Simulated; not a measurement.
# NiTe (Imgreite): parallel and opposed starts

Aim: find out whether NiTe (Imgreite) carries moments, and which collinear order costs least.

Program: an electronic-structure code. Level of theory: LDA; plane-wave spin-polarised DFT, collinear, default PAW files, self-consistent single point. Results are calculated unless marked as measured.

The database entry behind the starting cell differs from later determinations by our own check (cell of a Ni-poor phase), so it need not match the best structure at ambient conditions.

## Step 1: Starting point

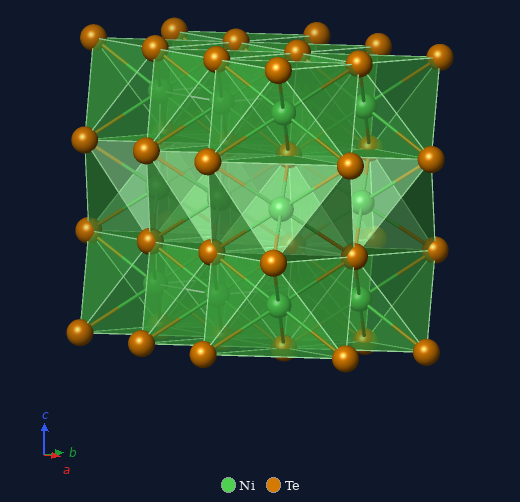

The starting structure, seen slightly off an axis (nickel green, tellurium orange). 2×1×1 cells are drawn. Some periodic images of atoms are drawn too.

## Step 2: Order 1, typed as ferro ++

A self-consistent run from these starting moments shows which magnetic state they lead to.

All moments start parallel, the simplest order.

File input.yaml:

```yaml
crystal:
  lattice:
    - [3.957, 0.0, 0.0]
    - [-1.9785, 3.4268625228, 0.0]
    - [0.0, 0.0, 5.354]
  atoms:
    - { symbol: Ni, position: [0.0, 0.0, 0.0], spin: 2.0 }
    - { symbol: Ni, position: [0.0, 0.0, 0.5], spin: 2.0 }
    - { symbol: Te, position: [0.3333333333, 0.6666666667, 0.25] }
    - { symbol: Te, position: [0.6666666667, 0.3333333333, 0.75] }
magnetization:
  spin_polarized: true
kpoints:
  mp_grid: { grid: [10, 10, 6] }
hamiltonian:
  xc: lda
scf:
  occupations: { method: fermi_dirac, width: 0.02 }
  lower_state_search: "off"
checkpoint:
  write: ground.run
  compress: false
  write_wavefunctions: false
  write_every: 100000
```

Command:

```bash
dft run input.yaml --threads 2 --pin off --max-ram 5120MiB --backend cpu --events-out ev --progress --plain --runs-dir out
```

Numbers of over 12 decimals in the logs are rounded to 6 here.

The program printed:

```text
Engine: dft, aarch64-unknown-linux-gnu
Pseudopotentials: kind: paw
Pseudopotential: Ni, paw, valence charge 18, recommended cutoff 420 eV (normal), Ni.paw
Pseudopotential: Te, paw, valence charge 16, recommended cutoff 420 eV (normal), Te.paw
Functional definition: SPW92
  exchange = slater_x
  correlation = pw_c
Crystal: 4 atoms, lattice volume = 72.601 Å³
Basis set: ecut = 420 eV, 1421 PW (Γ)
Bands: 44, of which v1, the nominal top of the filled ones, is band 34 counted from 1 (33 counted from 0)
Symmetry: 24 space group operations
Space group: P63/mmc (ITA 194), of the structure as read, at distance tolerance 4.2e-5 Å
Magnetic group: BNS 194.263 (UNI 1493), of the structure as read, at distance tolerance 4.2e-5 Å
k-points: 56 of 600
Non-local potential: Ni, projectors of the file, l = 0: 3, l = 1: 2, l = 2: 3, l = 3: 1
Non-local potential: Te, projectors of the file, l = 0: 2, l = 1: 2, l = 2: 2, l = 3: 2
PAW form: soft (Blöchl's): semilocal exchange-correlation on the pseudo side does not see the compensation charge
PAW frozen core: Ni, regenerated for the run's functional, and the local potential with it (the file was generated under x = pbe(κ = 0.804, μ = 0.219515), c = pbe(β = 0.066725))
PAW frozen core: Te, regenerated for the run's functional, and the local potential with it (the file was generated under x = pbe(κ = 0.804, μ = 0.219515), c = pbe(β = 0.066725))
PAW one-centre angular grid: Ni, 590 points (default); XC on 64 Gauss nodes
PAW one-centre angular grid: Te, 590 points (default); XC on 64 Gauss nodes
Initial density: superposition of atomic densities (chi_scale 0.1, normalization cell)
Starting moments: Σ|m| = 4 μB on 2 of 4 sites
Initial wavefunctions: pseudopotential atomic-orbital guess
Functional: x = slater, c = lda
SCF iter   1: F=—  HF=-25203.942759 eV  |F-HF|=—  |Δ(HF+E_count)|=         —  Δρ=2.16e-1 (↑4.89e-2 ↓2.16e-1)  dr2=2.14e1  dr2_m=1.12e1  M=0.507 μB ∫|m|=0.663 μB  β_m=0.30  ethr=3.10e-3  ⟨swp⟩=7.3  Hψ=19649  notcnv=0  defer=2
preconditioner: auto → Kerker (q_TF=auto, 2.699 Å⁻¹)  [metal: Δε(μ)=0.020 eV  Ē_g=10.601 eV  σ=0.020 eV  W_gap=0.23  n_scr=22 (ndim 8)  ℏωp=24.7 eV  f_vac=0.000  D(μ)=1.99/eV (n_scr^D=20)]
spin=Collinear: Kerker preconditioning applied to the charge; magnetization (m = ρ↑ − ρ↓) channel mixes plain (no charge-response kernel on spin).
SCF iter   2: F=—  HF=-25201.700465 eV  |F-HF|=—  |Δ(HF+E_count)|=    2.24e0  Δρ=1.21e-1 (↑1.21e-1 ↓8.80e-2)  dr2=1.18e0  dr2_m=6.97e0  M=1.176 μB ∫|m|=1.353 μB  β_m=0.30  ethr=3.10e-3  ⟨swp⟩=3.1  Hψ=10884  notcnv=0  defer=420
Mixer restart at iter 2: flushing history
spin-set hold released at iteration 2 (the charge has settled, or the pull on large starting moments outlasts its swing): the magnetisation degrees of freedom join the quasi-Newton model from the next iteration; the mixer history was flushed
SCF iter   3: F=—  HF=-25201.760900 eV  |F-HF|=—  |Δ(HF+E_count)|=   6.04e-2  Δρ=1.05e-1 (↑7.44e-2 ↓1.05e-1)  dr2=2.05e0  dr2_m=5.23e0  M=0.784 μB ∫|m|=0.951 μB  β_m=0.65  ethr=1.74e-3  ⟨swp⟩=2.1  Hψ=8140  notcnv=0  defer=384
SCF iter   4: F=—  HF=-25201.983398 eV  |F-HF|=—  |Δ(HF+E_count)|=   2.22e-1  Δρ=6.64e-2 (↑6.64e-2 ↓2.39e-2)  dr2=7.92e-1  dr2_m=1.26e0  M=0.521 μB ∫|m|=0.690 μB  β_m=0.82  ethr=1.74e-3  ⟨swp⟩=2.7  Hψ=6960  notcnv=0  defer=382
SCF iter   5: F=—  HF=-25202.091149 eV  |F-HF|=—  |Δ(HF+E_count)|=   1.08e-1  Δρ=2.18e-2 (↑2.18e-2 ↓2.07e-2)  dr2=9.22e-1  dr2_m=2.13e-3  M=0.010 μB ∫|m|=0.043 μB  β_m=0.91  ethr=1.16e-3  ⟨swp⟩=2.3  Hψ=7659  notcnv=0  defer=364
SCF iter   6: F=—  HF=-25201.989944 eV  |F-HF|=—  |Δ(HF+E_count)|=   1.01e-1  Δρ=4.94e-3 (↑4.94e-3 ↓2.38e-3)  dr2=3.88e-3  dr2_m=8.55e-3  M=-0.082 μB ∫|m|=0.086 μB  β_m=0.81  ethr=1.16e-3  ⟨swp⟩=2.0  Hψ=6195  notcnv=0  defer=364
SCF iter   7: F=—  HF=-25201.993555 eV  |F-HF|=—  |Δ(HF+E_count)|=   3.61e-3  Δρ=3.03e-3 (↑3.03e-3 ↓6.36e-4)  dr2=6.89e-3  dr2_m=1.22e-3  M=-0.036 μB ∫|m|=0.037 μB  β_m=0.90  ethr=5.70e-6  ⟨swp⟩=2.6  Hψ=9366  notcnv=0  defer=376
SCF iter   8: F=—  HF=-25201.993364 eV  |F-HF|=—  |Δ(HF+E_count)|=   1.91e-4  Δρ=4.27e-4 (↑3.86e-4 ↓4.27e-4)  dr2=6.84e-4  dr2_m=2.11e-6  M=-0.001 μB ∫|m|=0.001 μB  β_m=0.95  ethr=5.70e-6  ⟨swp⟩=2.0  Hψ=5531  notcnv=0  defer=376
SCF iter   9: F=—  HF=-25201.993260 eV  |F-HF|=—  |Δ(HF+E_count)|=   1.04e-4  Δρ=1.80e-4 (↑9.21e-5 ↓1.80e-4)  dr2=6.10e-5  dr2_m=3.66e-6  M=0.002 μB ∫|m|=0.002 μB  β_m=0.98  ethr=1.01e-6  ⟨swp⟩=2.1  Hψ=6499  notcnv=0  defer=376
SCF iter  10: F=—  HF=-25201.993257 eV  |F-HF|=—  |Δ(HF+E_count)|=   2.69e-6  Δρ=6.38e-5 (↑6.38e-5 ↓3.00e-5)  dr2=2.62e-6  dr2_m=1.19e-6  M=0.002 μB ∫|m|=0.002 μB  β_m=0.99  ethr=8.96e-8  ⟨swp⟩=2.3  Hψ=6108  notcnv=0  defer=376
SCF iter  11: F=—  HF=-25201.993258 eV  |F-HF|=—  |Δ(HF+E_count)|=   1.05e-7  Δρ=4.83e-5 (↑4.83e-5 ↓8.18e-6)  dr2=1.50e-6  dr2_m=3.89e-7  M=0.001 μB ∫|m|=0.001 μB  β_m=0.99  ethr=3.85e-9  ⟨swp⟩=2.3  Hψ=7960  notcnv=0  defer=376
iter 12 did not close the SCF: its close was put off for a magnetic moment that had not settled (scf_convergence_deferred on its scf_iter line)
SCF iter  12: F=-25201.993257 eV  HF=-25201.993257 eV  |F-HF|=3.14e-9  |Δ(HF+E_count)|=   5.37e-8  Δρ=2.33e-6 (↑2.33e-6 ↓1.10e-6)  dr2=4.69e-9  dr2_m=1.44e-9  M=0.000 μB ∫|m|=0.000 μB  β_m=1.00  ethr=1.47e-10  ⟨swp⟩=2.0  Hψ=12588  notcnv=0
SCF iter  13: F=-25201.993257 eV  HF=-25201.993257 eV  |F-HF|=2.00e-10  |Δ(HF+E_count)|=  4.51e-10  Δρ=4.99e-7 (↑2.40e-7 ↓4.99e-7)  dr2=2.38e-10  dr2_m=3.01e-11  M=-0.000 μB ∫|m|=0.000 μB  ethr=6.90e-12  ⟨swp⟩=1.6  Hψ=11761  notcnv=0
WARN: the starting moments were not kept: the SCF closed with an absolute magnetisation of 8.8e-6 μB, where they sum to 4 μB in size (2 sites). That is at most 0.1 of that sum. Measured as dr2_m measures the in/out step, that magnetisation stands 5.5e-11 eV from none, at or under the dr2_threshold of 1.0e-7 eV: it is no larger than a step whose dr2_m would equal this threshold. The system may hold no moment; this SCF [...]
SCF 1 converged in 13 iterations: F = -25201.993257 eV  dr2 = 2.38e-10
  greatest PAW one-centre occupation: 1.002 electrons in one spin orbital (limit 2), on the Ni atom at site 1 (counted from 0), in its partial waves of l = 1
SCF converged after 13 iterations
Magnetization: -0.0000 μB (34.0000 up, 34.0000 down)
Absolute magnetization: 0.0000 μB (∫|ρ↑−ρ↓|, with the PAW one-centre terms)
Spin contamination: 0.0000 ħ² per cell (⟨S²⟩ above its minimum at these occupations)
Per-site moments (μB) at R_I (Å): [(-3.2432246674572575e-6, 1.092219), (-3.243224667369539e-6, 1.092219), (-6.590879090012841e-7, 1.092219), (-6.590879089746348e-7, 1.092219)]
Free energy (F): -25201.993257 eV
Harris-Foulkes:  -25201.993257 eV  (|F-HF|=2.00e-10)
Internal energy: -25201.988744 eV  (E = F + TS)
E sigma→0 (E₀):  -25201.991001 eV
Entropy (-TS):   -0.004513 eV (-1.128 meV/atom)
Fermi energy:    14.607396 eV
--- Per-component energies (eV) ---
  E_band       = -1048.300697
  E_kinetic    = 938.087410
  E_local      = -10309.783990  (includes V_loc(G=0)·N_el)
  E_nonlocal   = 681.951247
  E_hartree    = 4956.190383
  E_xc         = -417.934676
  E_vxc        = -430.183794  (∫ρ·V_xc dr)
  E_paw        = -12159.806734  (= ΣΔE_a)
  E_vpaw       = -1840.754255  (= ΣTr[D̂ρ^β])
  E_aug_tail   = 0.000588  (compensation charges beyond the density's cutoff)
  E_ewald      = -8892.918535
  E_core_change = 2.225563  (= ΣΔE_core)
  E_smearing   = -0.004513  (= −TS)
  E_closure    = -0.000000  (closes the sum)
  Σ components = -25201.993257   (vs F -25201.993257, Δ=0.00e0)
```

Run time: 14 s. Hardware: 2 threads of Arm Neoverse V1, shared host; peak memory 0.51 GiB.

The site moment vanishes on all atoms.

The run ends non-magnetic by the rule used here (no moment over 0.15 μB; the largest is 0.000).

## Step 3: Run 2 (antiferro +−)

Opposed moments come next; the k mesh has the same density, so that energies compare.

Changes to input.yaml since step 2:

```diff
@@ -7,3 +7,3 @@
     - { symbol: Ni, position: [0.0, 0.0, 0.0], spin: 2.0 }
-    - { symbol: Ni, position: [0.0, 0.0, 0.5], spin: 2.0 }
+    - { symbol: Ni, position: [0.0, 0.0, 0.5], spin: -2.0 }
     - { symbol: Te, position: [0.3333333333, 0.6666666667, 0.25] }
```

The program printed:

```text
[...]
Crystal: 4 atoms, lattice volume = 72.601 Å³
Basis set: ecut = 420 eV, 1421 PW (Γ)
Bands: 44, of which v1, the nominal top of the filled ones, is band 34 counted from 1 (33 counted from 0)
Symmetry: 12 space group operations
[...]
k-points: 72 of 600
[...]
Starting moments: Σ|m| = 4 μB on 2 of 4 sites
Starting magnetic order: altermagnet, g-wave, bulk spin-momentum locking; spin-degenerate planes through Γ normal to [0 0 1], [1 -1 0], [1 2 0], [2 1 0] of the run's lattice
[...]
SCF iter   1: F=—  HF=-25203.959520 eV  |F-HF|=—  |Δ(HF+E_count)|=         —  Δρ=1.55e-1 (↑1.55e-1 ↓1.55e-1)  dr2=2.13e1  dr2_m=1.09e1  M=0.000 μB ∫|m|=0.734 μB  β_m=0.30  ethr=3.10e-3  ⟨swp⟩=6.2  Hψ=24267  notcnv=0  defer=17
[...]
SCF iter  17: F=-25201.993257 eV  HF=-25201.993257 eV  |F-HF|=1.96e-10  |Δ(HF+E_count)|=  2.62e-10  Δρ=4.10e-7 (↑4.10e-7 ↓3.34e-7)  dr2=1.64e-10  dr2_m=4.29e-11  M=-0.000 μB ∫|m|=0.000 μB  ethr=2.58e-12  ⟨swp⟩=1.1  Hψ=14139  notcnv=0
[...]
SCF 1 converged in 17 iterations: F = -25201.993257 eV  dr2 = 1.64e-10
[...]
SCF converged after 17 iterations
Magnetization: -0.0000 μB (34.0000 up, 34.0000 down)
Absolute magnetization: 0.0000 μB (∫|ρ↑−ρ↓|, with the PAW one-centre terms)
[...]
Per-site moments (μB) at R_I (Å): [(-2.357349328741563e-6, 1.092219), (-3.959809378266059e-6, 1.092219), (-4.2806856255502503e-7, 1.092219), (-4.2806856231960996e-7, 1.092219)]
Free energy (F): -25201.993257 eV
[...]
Internal energy: -25201.988744 eV  (E = F + TS)
E sigma→0 (E₀):  -25201.991001 eV
Entropy (-TS):   -0.004513 eV (-1.128 meV/atom)
Fermi energy:    14.607392 eV
[...]
```

It took 21 s on 2 threads; peak memory 0.57 GiB; 41 s of CPU time.

The site moment vanishes on all atoms.

The run ends non-magnetic by the rule used here (no moment over 0.15 μB; the largest is 0.000).

## Step 4: Results

```
lowest state found        : non-magnetic
starts that kept a moment : 0 of 2
```

What this shows: None of the 2 starts keeps a moment, so these runs find no magnetism at this level; orders in larger cells may still exist. The runs' energies spread over under 0.001 meV an atom.

To bear in mind: Only free energies at a smearing of 0.02 eV are compared; with states at the Fermi level the differences shift at zero width. Only 1 distinct collinear end states were compared; further patterns, canted and longer-period orders are not in the ranking. The cell is a database entry; whether it is the phase that this substance takes at low temperature was not checked, so the results belong to this structure alone. The program's own search for lower states was off in the run that this rests on. This state has no gap, for one spin at least. Whether the real crystal is a metal was not checked: correlation or a distortion that this level or cell lacks can open a gap in such compounds.

[Logs and program files are shortened in this print: banners, set-up blocks, solver, clock and traceback lines can be left out without a mark of their own.]

[Logs are printed without paths, hosts, clocks, repeated set-up lines and the standing remarks that a program may print on its own settings, such as how far it seeks lower states.]

[Hosts, paths, dates, database ids (printed as entryN), source tags and the programs' standing remarks are cut or masked in the printed files.]

[Where a cell is said to come from a database of computed structures, the database is the Materials Project.]
